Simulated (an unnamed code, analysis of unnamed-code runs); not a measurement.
# TaAlO4 (C2/m), nudged elastic band: V_O hop (2.5 Å) (q = 0), part 4 of 4

How high is the barrier when O changes place in TaAlO4 (C2/m)? The case: V_O hop (2.5 Å), charge 0, in a cell of 48 host atoms with 1 O taken out.

unnamed code; plane-wave PAW DFT, LDA; nudged elastic band between two relaxed defect structures.

So far, barrier forward (eV): step 4 (nudged elastic band, charge 0) 3.24.

### Step 5. Single point at the top of the path, LDA

A single point at the top of the band gives the levels near the gap and the populations there.

This step: plane-wave PAW DFT, LDA; single point of a defect supercell on a structure of the LDA path.

q0.top.probe/input.yaml reads:

```yaml
crystal:
  lattice:
    - [-1.95138911, 3.74990733, 6.0985647]
    - [10.10038375, 0.0, 6.1005977]
    - [12.05177286, 3.74990733, 0.00203299]
  atoms:
    - { symbol: Ta, position: [0.06739946, 0.1662291, 0.43741515] }
    - { symbol: Ta, position: [0.06741925, 0.1701114, 0.93273003] }
    - { symbol: Ta, position: [0.57635975, 0.69484239, 0.42379026] }
[... 2 atom lines left out ...]
    - { symbol: Ta, position: [0.42442215, 0.3055243, 0.57570985] }
[... 3 atom lines left out ...]
    - { symbol: Al, position: [0.30428572, 0.51233232, 0.69585873] }
[... 4 atom lines left out ...]
    - { symbol: Al, position: [0.69647604, 0.48804779, 0.30366094] }
[... 1 atom line left out ...]
    - { symbol: O, position: [0.28779062, 0.93958436, 0.20800598] }
[... 2 atom lines left out ...]
    - { symbol: O, position: [0.79214109, 0.43523361, 0.71235675] }
    - { symbol: O, position: [0.20863359, 0.56514824, 0.28714044] }
[... 2 atom lines left out ...]
    - { symbol: O, position: [0.71299182, 0.06079009, 0.79150024] }
[... 5 atom lines left out ...]
    - { symbol: O, position: [0.50040353, 0.5001835, 0.49973349] }
[... 2 atom lines left out ...]
    - { symbol: O, position: [0.28833347, 0.1561613, 0.71180005] }
[... 8 atom lines left out ...]
    - { symbol: O, position: [0.56719802, 0.31146435, 0.43293762] }
[... 2 atom lines left out ...]
    - { symbol: O, position: [0.43357437, 0.68890104, 0.56657158] }
[... 1 atom line left out ...]
    - { symbol: O, position: [0.93921067, 0.20273507, 0.55986584] }
basis:
  ecutwfc: 420
  xc_grid: 2
hamiltonian:
  xc: lda
kpoints:
  mp_grid: { grid: [1, 1, 1] }
scf:
  occupations: { method: fixed }
  max_iter: 60
output:
  forces: true
  eigenvalues: true
  eigenstates: { localisation: true }
  populations: true
  write_density: true
  write_potential: true
  volumetric_format: npy
  elf: true
checkpoint:
  write: "../q0.top.probe.run"
  compress: false
  write_wavefunctions: false
  write_every: 100000
```

Command:

```bash
$ dft run input.yaml --threads 4 --pin off --max-ram 7536MiB --backend cpu --events-out ev --progress --plain --runs-dir out
```

Numbers of over 12 decimals in the logs are rounded to 6 here.

Log:

```text
[...]
Warning: the atoms were moved onto the symmetric positions of the space group found under crystal.symmetry.tolerance 1.0e-5 (fractional; [...]
[...]
Crystal: 47 atoms, lattice volume = 551.255 Å³
Basis set: ecut = 420 eV, 10815 PW (Γ), exchange–correlation on 100×160×180 points (8 copies of the dense FFT grid, shifted against one another)
Bands: 204, of which v1, the nominal top of the filled ones, is band 157 counted from 1 (156 counted from 0)
Symmetry: 2 space group operations
[...]
k-points: 1
[...]
SCF iter   1: F=—  HF=-98836.163347 eV  |F-HF|=—  |Δ(HF+E_count)|=         —  Δρ=2.30e-2  dr2=3.76e0  ethr=1.77e-3  ⟨swp⟩=5.0  Hψ=713  notcnv=0  defer=44
[...]
SCF iter  11: F=-98835.196239 eV  HF=-98835.196239 eV  |F-HF|=5.44e-9  |Δ(HF+E_count)|=   6.42e-8  Δρ=3.51e-6  dr2=8.73e-8  ethr=3.18e-11  ⟨swp⟩=16.0  Hψ=1816  notcnv=0
[...]
atom  21  O      0.00266484     0.01301965    -0.00087250
  [... 2 atoms left out ...]
  atom  24  O      0.00266484    -0.01301965    -0.00087250
  [... 5 atoms left out ...]
  atom  30  O      0.00127036     0.00000000     0.00189727
  [... 11 atoms left out ...]
  atom  42  O     -0.00498721    -0.00000000    -0.00512503
  [... 2 atoms left out ...]
  atom  45  O      0.00477627     0.00000000     0.00553890
[...]
max |Σ_I F_I| component: 8.56e-7 eV/Å
--- Band table (eV) ---
[...]
--- Löwdin populations: 47 sites ---
  site symbol       q [e]
     0     Ta     11.3260
     1     Ta     11.2933
     2     Ta     11.5310
[...]
5     Ta     11.5311
[...]
9     Al      1.8444
[...]
16      O      6.6344
[...]
19      O      6.6344
    20      O      6.6344
[...]
23      O      6.6344
  [... 5 atoms left out ...]
    29      O      6.5813
  [... 11 atoms left out ...]
    41      O      6.7652
  [... 2 atoms left out ...]
    44      O      6.7653
  [... 2 atoms left out ...]
  spilling = 0.005808 (of n_electrons = 314.000000)
[key lines of the parts left out:]
SCF converged after 11 iterations
Free energy (F): -98835.196239 eV
Fermi energy:    10.579881 eV
```

The job ended after 5.1 s (4 threads of Arm Neoverse V2, shared host; peak memory 0.69 GiB; 18 s of CPU time).

This step gave:

- free energy: -98835.1962 eV

From eigenstates.tsv, first k-point; energies on the run's zero. The participation number counts the atoms that a state is spread over, of 47; bands count from 0.

| spin | band | energy (eV) | occupation | participation | largest share on | share |
| --- | --- | --- | --- | --- | --- | --- |
| both | 151 | 6.107 | 2.00 | 21.6 | O40 | 0.07 |
| both | 152 | 6.242 | 2.00 | 20.3 | O36 | 0.07 |
| both | 153 | 6.321 | 2.00 | 14.3 | O33 | 0.11 |
| both | 154 | 6.551 | 2.00 | 15.0 | O30 | 0.12 |
| both | 155 | 6.619 | 2.00 | 6.8 | O33 | 0.24 |
| both | 156 | 10.580 | 2.00 | 10.4 | Ta3 | 0.19 |
| both | 157 | 10.665 | 0.00 | 16.5 | Ta3 | 0.12 |
| both | 158 | 10.809 | 0.00 | 16.1 | Ta3 | 0.11 |
| both | 159 | 10.995 | 0.00 | 10.4 | Ta1 | 0.15 |
| both | 160 | 11.032 | 0.00 | 10.6 | Ta2 | 0.16 |
| both | 161 | 11.113 | 0.00 | 11.5 | Ta2 | 0.15 |

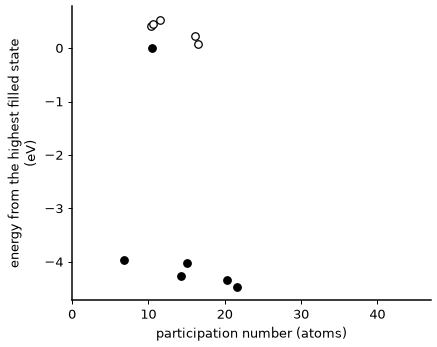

States next to the filling edge at the first k-point: energy against spread. Filled marks are occupied, open marks empty.

Under LDA at the zone centre alone, the highest filled state is spread over 10 of 47 atoms, and the lowest empty one, 0.09 eV above it, is spread over 17 of 47 atoms.

Löwdin populations of the atoms near the centre, and their excess over far atoms of the same element, which can also hold differences between inequivalent host sites (the log counts sites from 0):

| atom | distance from the centre (Å) | electrons | excess |
| --- | --- | --- | --- |
| O30 | 0.01 | 6.581 | -0.068 |
| Ta6 | 1.88 | 11.531 | 0.216 |
| Ta3 | 1.89 | 11.531 | 0.216 |
| O21 | 2.70 | 6.634 | -0.015 |
| O24 | 2.70 | 6.634 | -0.015 |
| O17 | 2.70 | 6.634 | -0.015 |
| O20 | 2.70 | 6.634 | -0.015 |
| O45 | 2.94 | 6.765 | 0.116 |

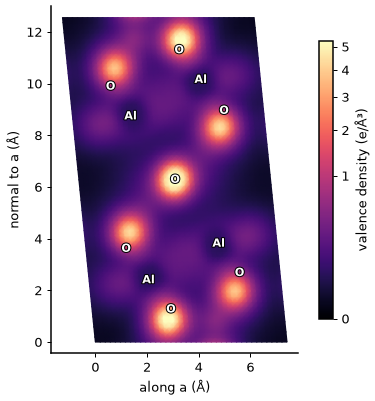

Valence density in the ac plane at fractional y = 0.500, through the centre, with atoms of Al and O within 0.45 Å of it. It is the smooth field of the valence electrons, not physical close to the nuclei. The colour scale is stretched toward low values.

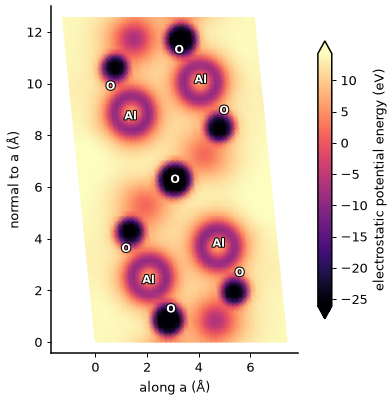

Electrostatic potential energy in the ac plane at fractional y = 0.500, through the centre, with atoms of Al and O within 0.45 Å of it. With pseudopotentials it is smooth inside the atoms' cores, unlike the true potential.

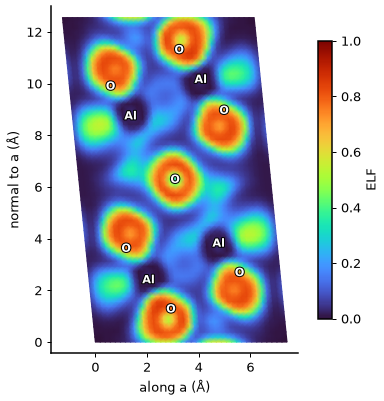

ELF in the ac plane at fractional y = 0.500, through the centre, with atoms of Al and O within 0.45 Å of it. It is the smooth field of the valence electrons, not physical close to the nuclei.

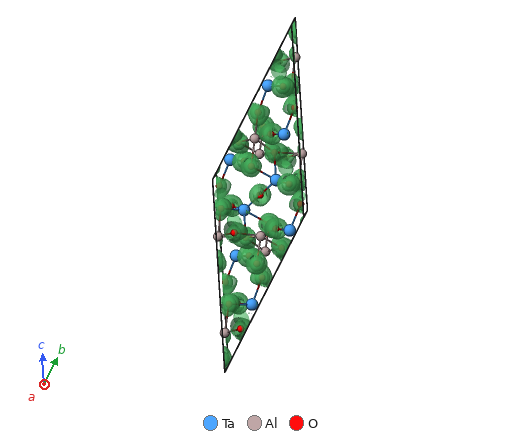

Surface of ELF = 0.8.

The distance between the highest filled and the lowest empty level goes from 1.64 eV at the start to 0.09 eV at the top.

### Step 6. Summary of results

- barrier forward: 3.24 eV
- barrier backward: 3.24 eV
- end less start: 0.00 eV
- hop length: 2.44 Å
- band iterations, as the log counts them: 8

What this shows: The top of the band lies 3.24 eV above the start and 3.24 eV above the end, which are alike in energy and neighbours. At the top filled and empty levels lie only 0.09 eV apart, so levels nearly cross there, and the barrier leans on occupations and spin. With an assumed prefactor of 1e13 per second it gives one hop a second along this one path at about 1260 K; whether such hops link up through the crystal wasn't checked. The order of the top as a saddle was not checked for all atoms, so a bent path could be lower. What this leaves open: sampling at the zone centre alone can move energies of charged and open-shell states by tenths of an eV or more in cells of this size; periodic copies of the defect are only 7.4 Å apart; spin–orbit coupling, which can matter with heavy atoms, is left out.

[Logs are printed without paths, hosts, clocks, repeated set-up lines and the standing remarks that a program may print on its own settings, such as how far it seeks lower states.]

[Hosts, paths, dates, database ids (printed as entryN), source tags and the programs' standing remarks are cut or masked in the printed files.]
